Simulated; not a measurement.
# SiO2 (P3_121): the host for defect calculations, part 2 of 2

Aim: the runs on the perfect crystal SiO2 (P3_121) that a defect calculation needs first.

Plane-wave PAW DFT, PBEsol; relaxation of the host's cell and atoms; PAW set soft_1 (the session's first sound run).

So far. Step 3 (Dielectric tensors of the host): The principal values of the electronic dielectric tensor are 2.49, 2.49 and 2.52. The principal values of the static dielectric tensor are 4.63, 4.63 and 4.85.

**4. Defect free supercell relaxed in its symmetry**

This step: plane-wave PAW DFT, PBEsol; relaxation of the defect-free supercell in its symmetry; PAW set soft_1.

System of this step: SiO2 (P3_121). The cell holds 216 atoms: 72 Si and 144 O. Cell: a = 14.710 Å, b = 14.710 Å, c = 14.845 Å, α = 70.3°, β = 70.3°, γ = 71.3°.

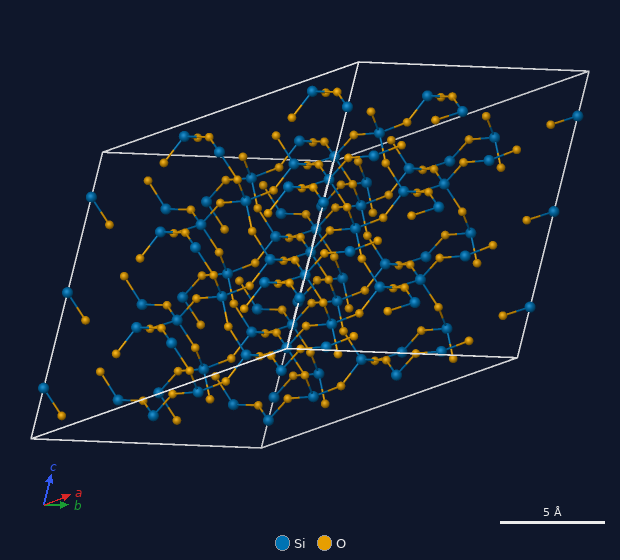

The cell of this step (silicon blue, oxygen orange). Some periodic images of atoms are drawn too.

Input file pristine.symmetric/input.yaml:

```yaml
crystal:
  lattice:
    - [-4.9484137309, 8.5709039988, 10.8826433342]
    - [9.8968274618, 0.0, 10.8826433342]
    - [7.4226205963, 12.8563559982, 0.0]
  atoms:
    - { symbol: Si, position: [0.0, 0.0, 0.176571628] }
    - { symbol: Si, position: [0.25, 0.25, 0.0099049613] }
    - { symbol: Si, position: [0.0342379457, 0.2990953876, 0.1339364082] }
    - { symbol: Si, position: [0.2842379457, 0.0490953876, 0.3006030749] }
    - { symbol: Si, position: [0.2157620543, 0.4509046124, 0.1894919638] }
    - { symbol: Si, position: [0.4657620543, 0.2009046124, 0.0228252971] }
    - { symbol: O, position: [0.2326984, 0.1599959436, 0.3156966628] }
    - { symbol: O, position: [0.4826984, 0.4099959436, 0.1490299961] }
    - { symbol: O, position: [0.096450974, 0.4629100363, 0.2205643797] }
    - { symbol: O, position: [0.346450974, 0.2129100363, 0.053897713] }
    - { symbol: O, position: [0.0098921414, 0.2161355356, 0.2377112806] }
    - { symbol: O, position: [0.2598921414, 0.4661355356, 0.071044614] }
    - { symbol: O, position: [0.0173016, 0.0900040564, 0.0774928918] }
    - { symbol: O, position: [0.2673016, 0.3400040564, 0.2441595585] }
    - { symbol: O, position: [0.2401078586, 0.0338644644, 0.2217297319] }
    - { symbol: O, position: [0.4901078586, 0.2838644644, 0.0550630653] }
    - { symbol: O, position: [0.153549026, 0.2870899637, 0.0934717198] }
    - { symbol: O, position: [0.403549026, 0.0370899637, 0.2601383865] }
    - { symbol: Si, position: [0.0, 0.0, 0.5099049613] }
    - { symbol: Si, position: [0.25, 0.25, 0.3432382946] }
    - { symbol: Si, position: [0.0342379457, 0.2990953876, 0.4672697416] }
    - { symbol: Si, position: [0.2842379457, 0.0490953876, 0.6339364082] }
    - { symbol: Si, position: [0.2157620543, 0.4509046124, 0.5228252971] }
    - { symbol: Si, position: [0.4657620543, 0.2009046124, 0.3561586305] }
    - { symbol: O, position: [0.2326984, 0.1599959436, 0.6490299961] }
    - { symbol: O, position: [0.4826984, 0.4099959436, 0.4823633294] }
    - { symbol: O, position: [0.096450974, 0.4629100363, 0.553897713] }
    - { symbol: O, position: [0.346450974, 0.2129100363, 0.3872310463] }
    - { symbol: O, position: [0.0098921414, 0.2161355356, 0.571044614] }
    - { symbol: O, position: [0.2598921414, 0.4661355356, 0.4043779473] }
[... 180 atom lines left out ...]
    - { symbol: O, position: [0.5173016, 0.5900040564, 0.7441595585] }
    - { symbol: O, position: [0.7673016, 0.8400040564, 0.9108262252] }
    - { symbol: O, position: [0.7401078587, 0.5338644644, 0.8883963986] }
    - { symbol: O, position: [0.9901078586, 0.7838644644, 0.7217297319] }
    - { symbol: O, position: [0.653549026, 0.7870899637, 0.7601383865] }
    - { symbol: O, position: [0.903549026, 0.5370899637, 0.9268050532] }
basis:
  ecutwfc: 420
  xc_grid: 2
hamiltonian:
  xc: pbesol
  pseudopotentials: { kind: paw, paw: { folder: soft_1 }, xc_functional: pbe }
kpoints:
  mp_grid: { grid: [1, 1, 1] }
scf:
  occupations: { method: fermi_dirac, width: 0.01 }
  max_iter: 100
  lower_state_search: "off"
output:
  forces: true
relax:
  f_tol: 0.015
  max_steps: 60
  escape_saddle: false
checkpoint:
  write: "../pristine.symmetric.run"
  compress: false
  write_wavefunctions: false
  write_every: 100000
```

Command:

```console
$ dft run input.yaml --threads 32 --pin off --max-ram 84787MiB --backend cuda --events-out ev --progress --plain --runs-dir out --max-vram 78GiB
```

Numbers of over 12 decimals in the logs are rounded to 6 here.

Output:

```text
[...]
device memory: the entry about to start is reckoned to put 7.3 GiB on a device that reports 169.0 GiB free (of which the cap on the GPU budget leaves the run 78.0 GiB)
GPU FFT provider: cuFFT
GPU libraries: cuBLAS 13.8.1, cuFFT 12.4.0, cuSOLVER 12.3.2
GPU matrix products: emulated (plane waves: as basis.precision tells), large ones in fixed point in workspaces of 1.00 GiB
Crystal: 216 atoms, lattice volume = 2769.353 Å³
Basis set: ecut = 420 eV, 54157 PW (Γ), exchange–correlation on 200×200×200 points (8 copies of the dense FFT grid, shifted against one another)
Bands: 792, of which v1, the nominal top of the filled ones, is band 576 counted from 1 (575 counted from 0)
Symmetry: 24 space group operations
[...]
k-points: 1
[...]
GPU buffer pool allocated for 1000000 grid points (all kernels)
GPU transforms: local potential and band sums: pruned to the plane-wave sphere, on 100×100×100
[...]
SCF iter   1: F=—  HF=-125860.730475 eV  |Δ(HF+E_count)|=         —  Δρ=1.22e-1  dr2=3.72e2  Hψ=3228
[...]
SCF iter   8: F=-125757.038595 eV  HF=-125757.038595 eV  |Δ(HF+E_count)|=   1.00e-5  Δρ=7.85e-6  dr2=1.13e-6  Hψ=2375
SCF 1 converged in 8 iterations: F = -125757.038595 eV  dr2 = 1.13e-6
[...]
relax step   1: F+E_penalty+E_count = -125757.03859545 eV  Δ(F+E_penalty+E_count) = +0.000e0 eV  max|allowed force component| = 1.100e-3 eV/Å  Δτ_max = 0.0000 Å  (8 SCF iters, dr2 threshold 5.63e-6 eV, accepted)
[...]
SCF iter   3: F=-125757.038596 eV  HF=-125757.038596 eV  |Δ(HF+E_count)|=   1.82e-7  Δρ=1.44e-6  dr2=5.40e-8  Hψ=2274
SCF 2 converged in 3 iterations: F = -125757.038596 eV  dr2 = 5.40e-8
relax step   2: F+E_penalty+E_count = -125757.03859612 eV  Δ(F+E_penalty+E_count) = -6.711e-7 eV  max|allowed force component| = 1.133e-3 eV/Å  Δτ_max = 0.0000 Å  (3 SCF iters, accepted)
SCF converged after 3 iterations
Free energy (F): -125757.038596 eV
[...]
Internal energy: -125757.038596 eV  (E = F + TS)
E sigma→0 (E₀):  -125757.038596 eV
Fermi energy:    5.098101 eV
[...]
--- Forces (eV/Å), atoms counted from 1 ---
  atom   1  Si    -0.00041341    -0.00044043     0.00001756
  atom   2  Si    -0.00041341    -0.00044043     0.00001756
  atom   3  Si    -0.00011360     0.00021956     0.00005717
  atom   4  Si    -0.00011360     0.00021956     0.00005717
  atom   5  Si     0.00049091     0.00000455     0.00000851
  atom   6  Si     0.00049091     0.00000455     0.00000851
  [... 210 more lines of this table ...]
  max |Σ_I F_I| component: 3.44e-5 eV/Å
--- Relaxed structure (2 steps of the walk, 2 accepted, 0 SCFs on fresh bases) ---
  F+E_penalty+E_count = -125757.03859612 eV   max|allowed force component| = 1.133e-3 eV/Å
  atoms:
    - { symbol: Si, position: [-1.3877787807814457e-17, 1.3877787807814457e-17, 0.176572] }
    - { symbol: Si, position: [0.25, 0.25, 0.009905] }
    - { symbol: Si, position: [0.034238, 0.299095, 0.133936] }
    - { symbol: Si, position: [0.2842379457, 0.049095, 0.300603] }
    - { symbol: Si, position: [0.215762, 0.4509046124, 0.189492] }
    - { symbol: Si, position: [0.465762, 0.200905, 0.022825] }
  [... 210 more lines of this table ...]
```

Wall time 3 s (1 × NVIDIA GB200 with 32 threads of Arm Neoverse V2, shared host); peak memory 1.2 GiB; 7.8 s of CPU time.

Hardly anything moved in the relaxation; the energy changed by under 0.2 meV an atom.

**5. Defect free supercell relaxed from displaced atoms**

This step: plane-wave PAW DFT, PBEsol; relaxation of the defect-free supercell from random displacements, a test of the host's stability; PAW set soft_1.

pristine.rattled/input.yaml, as its differences from pristine.symmetric/input.yaml of step 4:

```diff
@@ -59,6 +59,6 @@
   f_tol: 0.015
-  max_steps: 60
-  escape_saddle: false
+  max_steps: 120
+  random_displacement: { amplitude: 0.06, seed: 4700 }
 checkpoint:
-  write: "../pristine.symmetric.run"
+  write: "../pristine.rattled.run"
   compress: false
```

Output:

```text
[...]
Crystal: 216 atoms, lattice volume = 2769.353 Å³
Basis set: ecut = 420 eV, 54157 PW (Γ), exchange–correlation on 200×200×200 points (8 copies of the dense FFT grid, shifted against one another)
Bands: 792, of which v1, the nominal top of the filled ones, is band 576 counted from 1 (575 counted from 0)
Symmetry: 1 space group operations
k-points: 1
[...]
SCF iter   1: F=—  HF=-125851.533914 eV  |Δ(HF+E_count)|=         —  Δρ=1.23e-1  dr2=3.82e2  Hψ=3524
[...]
SCF iter   2: F=—  HF=-125747.231363 eV  |Δ(HF+E_count)|=    1.04e2  Δρ=4.29e-2  dr2=2.17e1  Hψ=1921
[...]
SCF iter   8: F=-125744.464552 eV  HF=-125744.464553 eV  |Δ(HF+E_count)|=   6.53e-5  Δρ=1.37e-5  dr2=4.63e-6  Hψ=2815
SCF 1 converged in 8 iterations: F = -125744.464552 eV  dr2 = 4.63e-6
[...]
relax step   1: F+E_penalty+E_count = -125744.46455196 eV  Δ(F+E_penalty+E_count) = +0.000e0 eV  max|allowed force component| = 4.878e0 eV/Å  Δτ_max = 0.0000 Å  (8 SCF iters, dr2 threshold 5.63e-6 eV, accepted)
[...]
relax step   2: F+E_penalty+E_count = -125751.79109220 eV  Δ(F+E_penalty+E_count) = -7.327e0 eV  max|allowed force component| = 3.015e0 eV/Å  Δτ_max = 0.0476 Å  (6 SCF iters, dr2 threshold 1.00e-4 eV, accepted)
relax step   3: F+E_penalty+E_count = -125757.02114646 eV  Δ(F+E_penalty+E_count) = -5.230e0 eV  max|allowed force component| = 1.253e-1 eV/Å  Δτ_max = 0.0737 Å  (7 SCF iters, dr2 threshold 1.00e-4 eV, accepted)
relax step   4: F+E_penalty+E_count = -125757.03836632 eV  Δ(F+E_penalty+E_count) = -1.722e-2 eV  max|allowed force component| = 4.428e-3 eV/Å  Δτ_max = 0.0222 Å  (7 SCF iters, dr2 threshold 9.81e-7 eV, accepted)
[...]
SCF iter   1: F=—  HF=-125757.039404 eV  |Δ(HF+E_count)|=         —  Δρ=3.64e-6  dr2=2.16e-7  Hψ=2692
[...]
SCF iter   2: F=—  HF=-125757.038366 eV  |Δ(HF+E_count)|=   1.04e-3  Δρ=1.76e-6  dr2=6.44e-8  Hψ=3018
SCF iter   3: F=-125757.038366 eV  HF=-125757.038366 eV  |Δ(HF+E_count)|=   4.22e-8  Δρ=9.62e-7  dr2=2.43e-8  Hψ=2303
SCF 5 converged in 3 iterations: F = -125757.038366 eV  dr2 = 2.43e-8
relax step   5: F+E_penalty+E_count = -125757.03836639 eV  Δ(F+E_penalty+E_count) = -6.183e-8 eV  max|allowed force component| = 4.414e-3 eV/Å  Δτ_max = 0.0000 Å  (3 SCF iters, accepted)
SCF converged after 3 iterations
Free energy (F): -125757.038366 eV
[...]
Internal energy: -125757.038366 eV  (E = F + TS)
E sigma→0 (E₀):  -125757.038366 eV
Fermi energy:    5.098197 eV
[...]
--- Forces (eV/Å), atoms counted from 1 ---
  atom   1  Si     0.00063790     0.00305168    -0.00121681
  atom   2  Si    -0.00077475     0.00002692    -0.00160713
  atom   3  Si    -0.00052918    -0.00048705     0.00287144
  atom   4  Si    -0.00225462    -0.00003594     0.00150582
  atom   5  Si     0.00050508    -0.00278719    -0.00022240
  atom   6  Si     0.00069032     0.00199261    -0.00106605
  [... 210 more lines of this table ...]
  max |Σ_I F_I| component: 2.35e-5 eV/Å
--- Relaxed structure (5 steps of the walk, 5 accepted, 0 SCFs on fresh bases) ---
  F+E_penalty+E_count = -125757.03836639 eV   max|allowed force component| = 4.414e-3 eV/Å
  atoms:
    - { symbol: Si, position: [0.000118, 0.000100, 0.176172] }
    - { symbol: Si, position: [0.250105, 0.250287, 0.009396] }
    - { symbol: Si, position: [0.034428, 0.299232, 0.133628] }
    - { symbol: Si, position: [0.284311, 0.049329, 0.300350] }
    - { symbol: Si, position: [0.216052, 0.451095, 0.188915] }
    - { symbol: Si, position: [0.465961, 0.201193, 0.022321] }
  [... 210 more lines of this table ...]
```

It took 6.6 s on 1 × NVIDIA GB200 with 32 threads; peak memory 1.2 GiB.

Relaxation path:

```csv
step,energy less that of the first step (eV),largest force component (eV/Å)
1,0.0000,4.8777
2,-7.3265,3.0149
3,-12.5566,0.1253
4,-12.5738,0.0044
5,-12.5738,0.0044
```

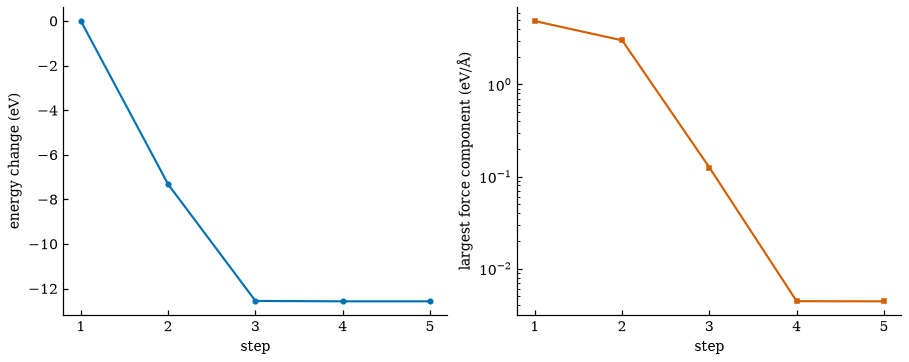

Energy and largest force along the relaxation.

The relaxation ends 58 meV an atom lower than the displaced start, with a largest force component of 0.0044 eV/Å.

**6. Host on a dense mesh**

This step: plane-wave PAW DFT, PBEsol; single point of the defect-free host, a test of the k-point sampling; PAW set soft_1.

System of this step: SiO2 (P3_121). Symmetry: P3_121, No. 152, trigonal system. The conventional cell has a = 4.948 Å, b = 4.948 Å, c = 5.441 Å, α = 90.00°, β = 90.00°, γ = 120.00°. Nearest to Si lie 4 O at 1.62 Å. O has 2 Si at 1.62 Å nearest. Farther neighbours and most contacts between anions are not listed.

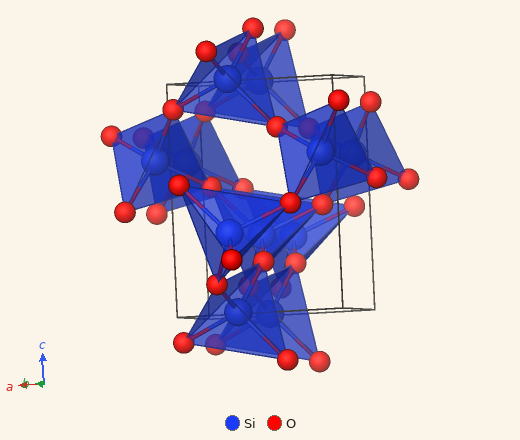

The cell of this step (silicon blue, oxygen red). 1×2×1 cells are drawn. Some periodic images of atoms are drawn too.

Input file dense/input.yaml:

```yaml
crystal:
  lattice:
    - [4.9484137309, 0.0, 0.0]
    - [-2.4742068654, 4.2854519994, 0.0]
    - [0.0, 0.0, 5.4413216671]
  atoms:
    - { symbol: Si, position: [0.5297148839, 0.5297148839, 0.0] }
    - { symbol: Si, position: [0.0, 0.4702851161, 0.6666666667] }
    - { symbol: Si, position: [0.4702851161, 0.0, 0.3333333333] }
    - { symbol: O, position: [0.2670818754, 0.4124867885, 0.7853886872] }
    - { symbol: O, position: [0.5875132115, 0.8545950869, 0.1187220206] }
    - { symbol: O, position: [0.1454049131, 0.7329181246, 0.4520553539] }
    - { symbol: O, position: [0.4124867885, 0.2670818754, 0.2146113128] }
    - { symbol: O, position: [0.7329181246, 0.1454049131, 0.5479446461] }
    - { symbol: O, position: [0.8545950869, 0.5875132115, 0.8812779794] }
basis:
  ecutwfc: 420
  xc_grid: 2
hamiltonian:
  xc: pbesol
  pseudopotentials: { kind: paw, paw: { folder: soft_1 }, xc_functional: pbe }
kpoints:
  mp_grid: { grid: [7, 7, 5] }
scf:
  occupations: { method: fermi_dirac, width: 0.01 }
  max_iter: 100
  lower_state_search: "off"
checkpoint:
  write: "../dense.run"
  compress: false
  write_wavefunctions: false
  write_every: 100000
```

Output:

```text
[...]
GPU FFT provider: cuFFT
GPU libraries: cuBLAS 13.8.1, cuFFT 12.4.0, cuSOLVER 12.3.2
[...]
Crystal: 9 atoms, lattice volume = 115.390 Å³
Basis set: ecut = 420 eV, 2221 PW (Γ), exchange–correlation on 72×72×80 points (8 copies of the dense FFT grid, shifted against one another)
Bands: 33, of which v1, the nominal top of the filled ones, is band 24 counted from 1 (23 counted from 0)
Symmetry: 6 space group operations
[...]
k-points: 32 of 245 (time reversal used)
[...]
GPU buffer pool allocated for 51840 grid points (all kernels)
[...]
SCF iter   1: F=—  HF=-5244.196894 eV  |Δ(HF+E_count)|=         —  Δρ=1.22e-1  dr2=1.55e1  Hψ=5546
[...]
SCF iter   8: F=-5239.876985 eV  HF=-5239.876985 eV  |Δ(HF+E_count)|=   4.43e-7  Δρ=3.65e-6  dr2=1.40e-8  Hψ=2713
SCF 1 converged in 8 iterations: F = -5239.876985 eV  dr2 = 1.40e-8
[...]
SCF converged after 8 iterations
Free energy (F): -5239.876985 eV
[...]
Internal energy: -5239.876985 eV  (E = F + TS)
E sigma→0 (E₀):  -5239.876985 eV
Fermi energy:    5.114796 eV
[...]
```

Wall time 1 s (1 × NVIDIA GB200 with 32 threads); peak memory 1 GiB.

**7. Defect free supercell at the zone centre**

System of this step: SiO2 (P3_121). The cell holds 216 atoms: 72 Si and 144 O. Cell: a = 14.710 Å, b = 14.710 Å, c = 14.845 Å, α = 70.3°, β = 70.3°, γ = 71.3°.

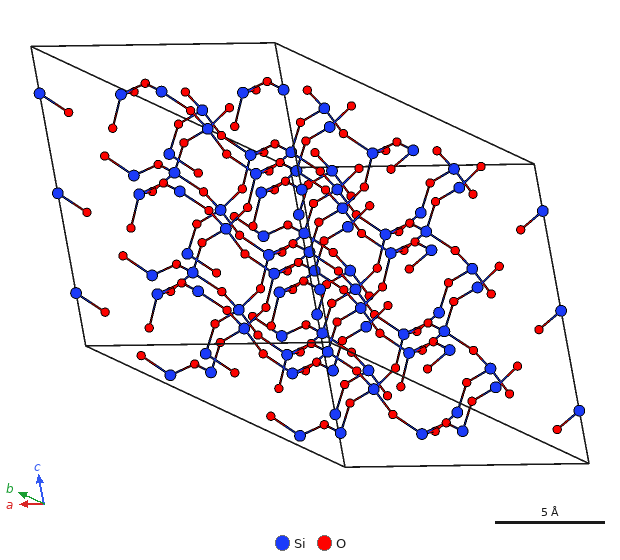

The cell of this step (silicon blue, oxygen red). Some periodic images of atoms are drawn too.

pristine.sampling_gamma/input.yaml, as its differences from pristine.rattled/input.yaml of step 5:

```diff
@@ -55,10 +55,4 @@
   lower_state_search: "off"
-output:
-  forces: true
-relax:
-  f_tol: 0.015
-  max_steps: 120
-  random_displacement: { amplitude: 0.06, seed: 4700 }
 checkpoint:
-  write: "../pristine.rattled.run"
+  write: "../pristine.sampling_gamma.run"
   compress: false
```

Output:

```text
[...]
GPU FFT provider: cuFFT
GPU libraries: cuBLAS 13.8.1, cuFFT 12.4.0, cuSOLVER 12.3.2
[...]
Crystal: 216 atoms, lattice volume = 2769.353 Å³
Basis set: ecut = 420 eV, 54157 PW (Γ), exchange–correlation on 200×200×200 points (8 copies of the dense FFT grid, shifted against one another)
Bands: 792, of which v1, the nominal top of the filled ones, is band 576 counted from 1 (575 counted from 0)
Symmetry: 24 space group operations
[...]
k-points: 1
[...]
GPU buffer pool allocated for 1000000 grid points (all kernels)
[...]
SCF iter   1: F=—  HF=-125860.730456 eV  |Δ(HF+E_count)|=         —  Δρ=1.22e-1  dr2=3.72e2  Hψ=3228
[...]
SCF iter   9: F=-125757.038596 eV  HF=-125757.038596 eV  |Δ(HF+E_count)|=   4.34e-7  Δρ=2.02e-6  dr2=9.95e-8  Hψ=2365
SCF 1 converged in 9 iterations: F = -125757.038596 eV  dr2 = 9.95e-8
[...]
SCF converged after 9 iterations
Free energy (F): -125757.038596 eV
[...]
Internal energy: -125757.038596 eV  (E = F + TS)
E sigma→0 (E₀):  -125757.038596 eV
Fermi energy:    5.098087 eV
[...]
```

It took 1.7 s on 1 × NVIDIA GB200 with 32 threads; peak memory 1.3 GiB.

**8. Outcome**

* primitive cell vectors, lengths: 4.948, 4.948, 5.441 Å
* electronic dielectric constant: principal values (2.49, 2.49, 2.52)
* static dielectric constant: principal values (4.63, 4.63, 4.85)
* gap on the k-mesh of the response run (PBEsol): 5.72 eV
* supercell relaxed in its symmetry less the displaced and relaxed one: 0.000 eV
* energy an atom at the zone centre alone less that on the dense mesh: 0.000 eV

In words: Step 5: The energy fell by 12.574 eV from the randomly displaced start; against the sites as typed, O196 ends farthest off, by 0.01 Å, once the mean shift is taken out. The displaced cell ends within 0.01 eV of the symmetric one relaxed in its symmetry, so no lower structure shows in this supercell. The k-mesh can miss the band edges, so this gap is an upper bound at this level. All at zero temperature.

[Logs are printed without paths, hosts, clocks, repeated set-up lines and the standing remarks that a program may print on its own settings, such as how far it seeks lower states.]

[Hosts, paths, dates, database ids (printed as entryN), source tags and the programs' standing remarks are cut or masked in the printed files.]

[Runs of the host that timed out are not shown.]

[For some hosts the program warned that the k-mesh of the response run may be too coarse for force constants and the static dielectric constant; such warnings are not always shown.]
